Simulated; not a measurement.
## Geometry relaxation of SnO$_{2}$

The run: geometry relaxation of SnO$_{2}$ (6 atoms in the cell). Method and program: DFT LDA, scalar-relativistic, plane waves, PAW, no spin polarisation.

The structure derives from an entry of the Crystallography Open Database. It belongs to a series of runs on one base structure; here: cell and atoms relaxed tightly for response.

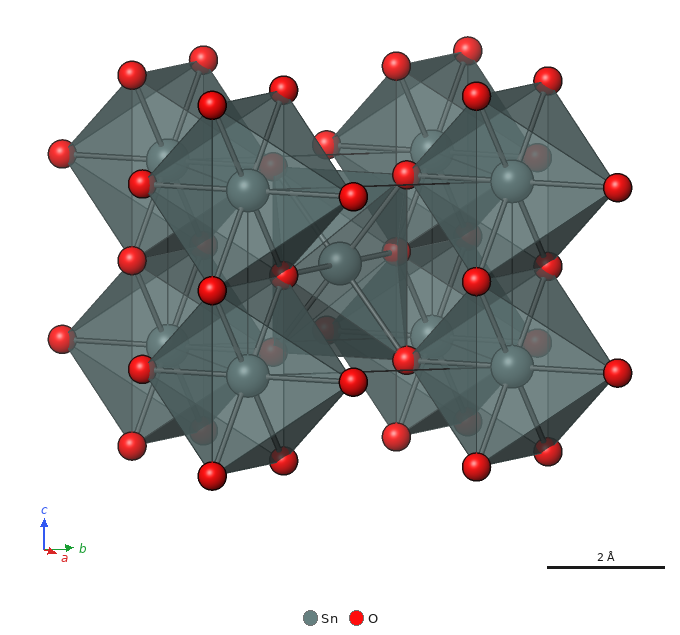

*The starting structure (polyhedral view of the cell of the calculation, seen slightly off an axis; polyhedra are completed across the faces of the cell). An atom can appear more than once, as a periodic image.*

**Input**
```yaml
crystal:
  lattice:
    - [4.7222781746, 0.0, 0.0]
    - [0.0, 4.7222781746, 0.0]
    - [0.0, 0.0, 3.1904916916]
  atoms:
    - { symbol: Sn, position: [0.0, 0.0, 0.0] }
    - { symbol: Sn, position: [0.5, 0.5, 0.5] }
    - { symbol: O, position: [0.3060686164, 0.3060686164, 0.0] }
    - { symbol: O, position: [0.1939313836, 0.8060686164, 0.5] }
    - { symbol: O, position: [0.6939313836, 0.6939313836, 0.0] }
    - { symbol: O, position: [0.8060686164, 0.1939313836, 0.5] }
basis:
  ecutwfc: 420
kpoints:
  mp_grid: { grid: [6, 6, 8] }
hamiltonian:
  xc: lda
scf:
  occupations: { method: fixed }
output:
  forces: true
  stress: true
  eigenvalues: true
relax:
  adjacent_minimum: "off"
  f_tol: 0.001
  max_steps: 60
  cell: { stress_tol: 0.01 }
```

Run on 2 threads of Oxide Virtual Turin-like (Zen 5), 32 GiB of memory available, shared host.

Launch command:
```bash
dft run input.yaml --threads 2 --pin off --max-ram 6144MiB --backend cpu --events-out ev --progress --plain --runs-dir out
```

**Output**
```
Engine: dft, x86_64-unknown-linux-gnu
Pseudopotentials: kind: paw
Pseudopotential: Sn, paw, valence charge 14, recommended cutoff 420 eV (normal), Sn.paw
Pseudopotential: O, paw, valence charge 6, recommended cutoff 420 eV (normal), O.paw
Functional definition: SPW92
  exchange = slater_x
  correlation = pw_c
Crystal: 6 atoms, lattice volume = 71.148 Å³
Basis set: ecut = 420 eV, 1411 PW (Γ)
Bands: 32, of which v1, the nominal top of the filled ones, is band 26 counted from 1 (25 counted from 0)
Symmetry: 16 space group operations
Space group: P42/mnm (ITA 136), of the structure as read, at distance tolerance 4.1e-5 Å
k-points: 50 of 288
Non-local potential: Sn, projectors of the file, l = 0: 2, l = 1: 2, l = 2: 2, l = 3: 2
Non-local potential: O, projectors of the file, l = 0: 2, l = 1: 2, l = 2: 1
PAW form: soft (Blöchl's): semilocal exchange-correlation on the pseudo side does not see the compensation charge
PAW frozen core: Sn, regenerated for the run's functional, and the local potential with it (the file was generated under x = pbe(κ = 0.804, μ = 0.2195149727645171), c = pbe(β = 0.06672455060314922))
PAW frozen core: O, regenerated for the run's functional, and the local potential with it (the file was generated under x = pbe(κ = 0.804, μ = 0.2195149727645171), c = pbe(β = 0.06672455060314922))
PAW one-centre angular grid: Sn, 590 points (default); XC on 64 Gauss nodes
PAW one-centre angular grid: O, 110 points (default); XC on 64 Gauss nodes
Initial density: superposition of atomic densities (neutral atoms: chi_scale 0, normalization atom), corrected by the library's trained network
Initial wavefunctions: pseudopotential atomic-orbital guess
Functional: x = slater, c = lda
SCF iter   1: F=—  HF=-13980.426653 eV  |F-HF|=—  |Δ(HF+E_count)|=         —  Δρ=1.89e-2  dr2=2.11e-1  ethr=1.77e-3  ⟨swp⟩=4.5  Hψ=5991  notcnv=0  defer=198
preconditioner: auto → Resta (q_TF=auto, 2.589 Å⁻¹)  ε∞=3.7  [insulator: Δε(μ)=0.990 eV  Ē_g=19.443 eV  n_scr=18 (ndim 8)  ℏωp=31.7 eV  f_vac=0.024  ε∞_Penn≈3.7]
SCF iter   2: F=—  HF=-13980.365674 eV  |F-HF|=—  |Δ(HF+E_count)|=   6.10e-2  Δρ=4.92e-3  dr2=6.88e-3  ethr=4.05e-4  ⟨swp⟩=2.3  Hψ=2608  notcnv=0  defer=200
SCF iter   3: F=—  HF=-13980.363414 eV  |F-HF|=—  |Δ(HF+E_count)|=   2.26e-3  Δρ=2.12e-3  dr2=1.68e-3  ethr=1.32e-5  ⟨swp⟩=2.0  Hψ=2883  notcnv=0  defer=200
SCF iter   4: F=—  HF=-13980.362868 eV  |F-HF|=—  |Δ(HF+E_count)|=   5.45e-4  Δρ=3.80e-4  dr2=7.24e-5  ethr=3.22e-6  ⟨swp⟩=3.0  Hψ=2712  notcnv=0  defer=165
SCF iter   5: F=—  HF=-13980.362861 eV  |F-HF|=—  |Δ(HF+E_count)|=   7.79e-6  Δρ=7.52e-5  dr2=2.96e-6  ethr=1.39e-7  ⟨swp⟩=1.3  Hψ=1682  notcnv=0  defer=91
SCF iter   6: F=-13980.362861 eV  HF=-13980.362862 eV  |F-HF|=2.67e-8  |Δ(HF+E_count)|=   8.55e-7  Δρ=9.00e-6  dr2=6.79e-8  ethr=1.92e-10  ⟨swp⟩=9.8  Hψ=9512  notcnv=0
SCF 1 converged in 6 iterations: F = -13980.362861 eV  dr2 = 6.79e-8
  greatest PAW one-centre occupation: 0.998 electrons in one spin orbital (limit 2), on the Sn atom at site 1 (counted from 0), in its partial waves of l = 2
relax step   1: F+E_penalty+E_count = -13980.36286149 eV  Δ(F+E_penalty+E_count) = +0.000e0 eV  max|allowed force component| = 4.441e-5 eV/Å  Δτ_max = 0.0000 Å  P = -0.003 GPa  Ω = 71.148 Å³  (6 SCF iters, dr2 threshold 1.00e-7 eV, accepted)
Initial density: handed on by an earlier stage of this run
Initial wavefunctions: pseudopotential atomic-orbital guess (no wavefunctions were taken with the density)
iter 1 solved again at ethr=2.18e-8 eV; its pass at ethr=3.10e-3 eV (dr2=1.14e-5 eV) is discarded
SCF iter   1: F=—  HF=-13980.362863 eV  |F-HF|=—  |Δ(HF+E_count)|=         —  Δρ=9.11e-6  dr2=6.62e-8  ethr=2.18e-8  ⟨swp⟩=3.8  Hψ=10563  notcnv=0  defer=198
preconditioner: auto → Resta (q_TF=auto, 2.589 Å⁻¹)  ε∞=3.6  [insulator: Δε(μ)=1.161 eV  Ē_g=19.503 eV  n_scr=18 (ndim 8)  ℏωp=31.7 eV  f_vac=0.015  ε∞_Penn≈3.6]
SCF iter   2: F=—  HF=-13980.362862 eV  |F-HF|=—  |Δ(HF+E_count)|=   1.74e-6  Δρ=5.14e-6  dr2=2.71e-8  ethr=1.27e-10  ⟨swp⟩=2.9  Hψ=2837  notcnv=0  defer=195
SCF iter   3: F=—  HF=-13980.362861 eV  |F-HF|=—  |Δ(HF+E_count)|=   3.95e-9  Δρ=3.12e-6  dr2=5.56e-9  ethr=5.21e-11  ⟨swp⟩=2.9  Hψ=2945  notcnv=0  defer=195
SCF iter   4: F=—  HF=-13980.362861 eV  |F-HF|=—  |Δ(HF+E_count)|=   1.51e-9  Δρ=5.31e-7  dr2=1.98e-10  ethr=1.07e-11  ⟨swp⟩=2.0  Hψ=2124  notcnv=0  defer=195
SCF iter   5: F=—  HF=-13980.362861 eV  |F-HF|=—  |Δ(HF+E_count)|=  2.91e-11  Δρ=1.90e-7  dr2=1.66e-11  ethr=1.00e-12  ⟨swp⟩=1.0  Hψ=1509  notcnv=0  defer=195
SCF iter   6: F=-13980.362861 eV  HF=-13980.362861 eV  |F-HF|=7.28e-12  |Δ(HF+E_count)|=  3.64e-12  Δρ=1.77e-8  dr2=2.36e-13  ethr=1.00e-12  ⟨swp⟩=11.7  Hψ=9344  notcnv=0
SCF 2 converged in 6 iterations: F = -13980.362861 eV  dr2 = 2.36e-13
relax step   2: F+E_penalty+E_count = -13980.36286150 eV  Δ(F+E_penalty+E_count) = -1.245e-8 eV  max|allowed force component| = 1.247e-5 eV/Å  Δτ_max = 0.0000 Å  P = -0.004 GPa  Ω = 71.148 Å³  stress off target by 4.57e-3 GPa  SCF on the basis re-selected at this cell (its energy is not comparable with the rows above)  (6 SCF iters)
```

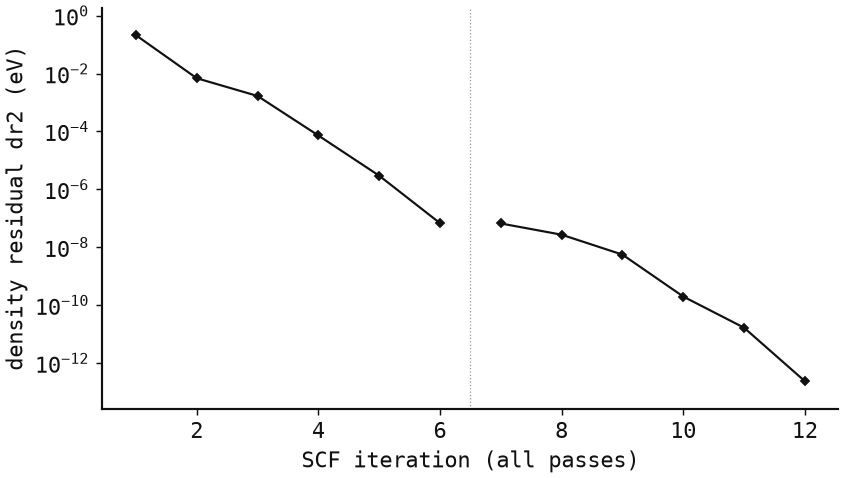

*Convergence of the self-consistent field: density residual dr2 against the SCF iteration. The dotted lines part the SCF passes of the relaxation: geometry steps, rejected trials and re-solves on a re-selected basis.*

The passes take 6 and 6 iterations.

```
basis re-selected at this cell: Δ(F+E_penalty+E_count) = -1.245e-8 eV, ΔP = -0.001 GPa vs the last step (what re-selecting the basis moved, of the pressure what is left beyond the Pulay correction that the steps carried, after the strain that the cell walked since its last selection, with what the two solves' SCF thresholds leave and, on support functions, any second-order correction that the steps lacked; it is no measure of the basis error at this ecutwfc). This SCF's stress stands 4.57e-3 GPa from its target on what of the cell is left free (relax.cell.stress_tol is 1.00e-2 GPa) and its largest allowed force component is 1.25e-5 eV/Å (relax.f_tol is 1.00e-3 eV/Å): within both
SCF converged after 6 iterations
Free energy (F): -13980.362861 eV
Harris-Foulkes:  -13980.362861 eV  (|F-HF|=7.28e-12)
Internal energy: -13980.362861 eV  (E = F + TS)
E sigma→0 (E₀):  -13980.362861 eV
Fermi energy:    9.245867 eV
--- Per-component energies (eV) ---
  E_band       = -127.161633
  E_kinetic    = 1081.632283
  E_local      = -2850.532366  (includes V_loc(G=0)·N_el)
  E_nonlocal   = 151.070287
  E_hartree    = 1475.024104
  E_xc         = -1042.092268
  E_vxc        = -564.547070  (∫ρ·V_xc dr)
  E_paw        = -8602.798964  (= ΣΔE_a)
  E_vpaw       = -894.843169  (= ΣTr[D̂ρ^β])
  E_aug_tail   = 0.010192  (compensation charges beyond the density's cutoff)
  E_ewald      = -4193.913612
  E_core_change = 1.237482  (= ΣΔE_core)
  E_smearing   = -0.000000  (= −TS)
  E_closure    = 0.000000  (closes the sum)
  Σ components = -13980.362861   (vs F -13980.362861, Δ=0.00e0)
--- Forces (eV/Å), atoms counted from 1 ---
  atom   1  Sn     0.00000000    -0.00000000     0.00000000
  atom   2  Sn     0.00000000    -0.00000000     0.00000000
  atom   3  O     -0.00001247    -0.00001247     0.00000000
  atom   4  O      0.00001247    -0.00001247     0.00000000
  atom   5  O      0.00001247     0.00001247     0.00000000
  atom   6  O     -0.00001247     0.00001247     0.00000000
  max |Σ_I F_I| component: 0.00e0 eV/Å
--- Stress (GPa, compression-positive) ---
       -0.004571       0.000000       0.000000
        0.000000      -0.004571       0.000000
        0.000000       0.000000      -0.001857
  P = ⅓ Tr σ = -0.0037 GPa (-0.037 kbar)
--- Band table (eV; the first three rows and the last of 50) ---
  k-point 0: bands = ["-11.7757", "-11.0012", "-10.7195", "-10.7008", "-10.7008", "-10.6185", "-10.5588", "-10.4627", "-10.4419", "-10.4419", "-9.5552", "-7.5924", "-7.5924", "-5.7337", "0.9589", "5.0720", "5.0720", "5.1670", "6.0331", "7.1682", "7.3151", "7.9751", "7.9751", "8.4452", "8.4452", "9.2459", "10.4066", "15.1945", "15.3402", "15.3402", "19.3708", "19.5024"]
  k-point 1: bands = ["-11.7010", "-10.9094", "-10.8472", "-10.8472", "-10.6899", "-10.6320", "-10.5521", "-10.4637", "-10.4637", "-10.4634", "-9.4675", "-7.3460", "-7.3460", "-5.8539", "0.9341", "5.0481", "5.2186", "5.2186", "6.1383", "6.1477", "7.1970", "7.3875", "7.3875", "8.4801", "8.4801", "9.1092", "11.3698", "15.5175", "15.9973", "15.9973", "18.4246", "20.4328"]
  k-point 2: bands = ["-11.5050", "-11.1485", "-11.1485", "-10.7746", "-10.6141", "-10.6108", "-10.5343", "-10.5055", "-10.5055", "-10.4666", "-9.1600", "-6.7995", "-6.7995", "-6.2379", "0.9356", "4.5126", "4.9033", "5.5647", "5.5647", "6.3527", "6.3527", "6.4440", "6.7126", "8.3777", "8.3777", "8.7222", "12.9659", "15.9971", "17.4332", "17.4332", "17.8343", "20.7696"]
  k-point 49: bands = ["-11.5051", "-11.5051", "-11.0449", "-11.0449", "-10.5623", "-10.5623", "-10.4827", "-10.4827", "-10.4445", "-10.4445", "-7.5349", "-7.5349", "-6.1627", "-6.1627", "1.0516", "1.0516", "4.0891", "4.0891", "6.6210", "6.6210", "6.8142", "6.8142", "8.2616", "8.2616", "8.4002", "8.4002", "13.9530", "13.9530", "17.9104", "17.9104", "20.0193", "20.0193"]
--- Relaxed structure (1 steps of the walk, 1 accepted, 1 SCFs on fresh bases) ---
  F+E_penalty+E_count = -13980.36286150 eV   max|allowed force component| = 1.247e-5 eV/Å   (the final SCF, on the basis selected at the relaxed cell)
  cell:  # Å, volume = 71.1477 Å³
    - [4.7222781746, 0.0, 0.0]
    - [0.0, 4.7222781746, 0.0]
    - [0.0, 0.0, 3.1904916916]
  atoms:
    - { symbol: Sn, position: [0.0, 0.0, 0.0] }
    - { symbol: Sn, position: [0.5, 0.5, 0.5] }
    - { symbol: O, position: [0.30606861640000005, 0.30606861640000005, 0.0] }
    - { symbol: O, position: [0.19393138360000003, 0.8060686164000002, 0.5] }
    - { symbol: O, position: [0.6939313836000001, 0.6939313836000001, 0.0] }
    - { symbol: O, position: [0.8060686164000002, 0.19393138360000003, 0.5] }
```

**Trajectory as extended XYZ (Å, eV, eV/Å), 2 frames, from step=1 to step=2**
```
6
Lattice="4.7223 0.0000 0.0000 0.0000 4.7223 0.0000 0.0000 0.0000 3.1905" Properties=species:S:1:pos:R:3:forces:R:3 step=1 energy=-13980.36286 pressure_GPa=-0.00
Sn    0.0000    0.0000    0.0000    0.0000   0.0000   0.0000
Sn    2.3611    2.3611    1.5952    0.0000   0.0000   0.0000
O     1.4453    1.4453    0.0000    0.0000   0.0000   0.0000
O     0.9158    3.8065    1.5952    0.0000   0.0000   0.0000
O     3.2769    3.2769    0.0000    0.0000   0.0000   0.0000
O     3.8065    0.9158    1.5952    0.0000   0.0000   0.0000
6
Lattice="4.7223 0.0000 0.0000 0.0000 4.7223 0.0000 0.0000 0.0000 3.1905" Properties=species:S:1:pos:R:3:forces:R:3 step=2 energy=-13980.36286 pressure_GPa=-0.00
Sn    0.0000    0.0000    0.0000    0.0000   0.0000   0.0000
Sn    2.3611    2.3611    1.5952    0.0000   0.0000   0.0000
O     1.4453    1.4453    0.0000    0.0000   0.0000   0.0000
O     0.9158    3.8065    1.5952    0.0000   0.0000   0.0000
O     3.2769    3.2769    0.0000    0.0000   0.0000   0.0000
O     3.8065    0.9158    1.5952    0.0000   0.0000   0.0000
```

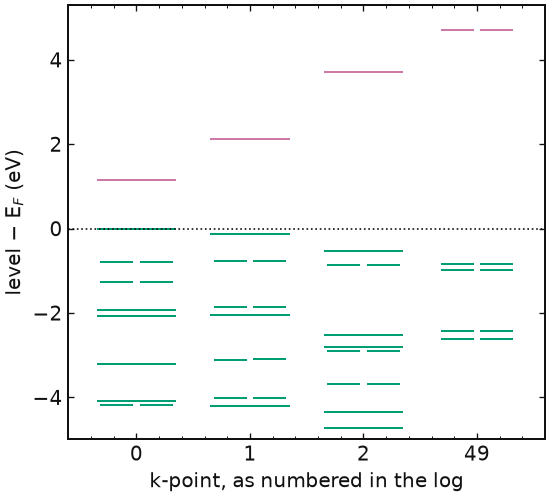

*Kohn–Sham levels near the Fermi level (dotted) at the few k-points that the log prints; levels within 0.02 eV of each other stand side by side.*

Among these points the highest filled and lowest empty levels are 1.16 eV apart, which is the gap on the mesh.

**Summary**

| quantity | value |
| --- | --- |
| outcome | converged |
| space group (tolerance 0.01 Å) | P4₂/mnm (136) |
| electrons treated | 52 |
| free energy | −13980.3629 eV |
| Fermi energy | 9.246 eV |
| gap on the k-point mesh | 1.16 eV |
| pressure | 0.00 GPa |
| final volume | 71.15 Å³ |
| largest force (length of the vector) at the end | under 0.001 eV/Å |
| final cell | a = 4.722 Å, b = 4.722 Å, c = 3.190 Å, α = 90.00°, β = 90.00°, γ = 90.00° |
| wall time | 7.5 s (CPU time 14 s) |
| peak memory | 0.42 GiB |
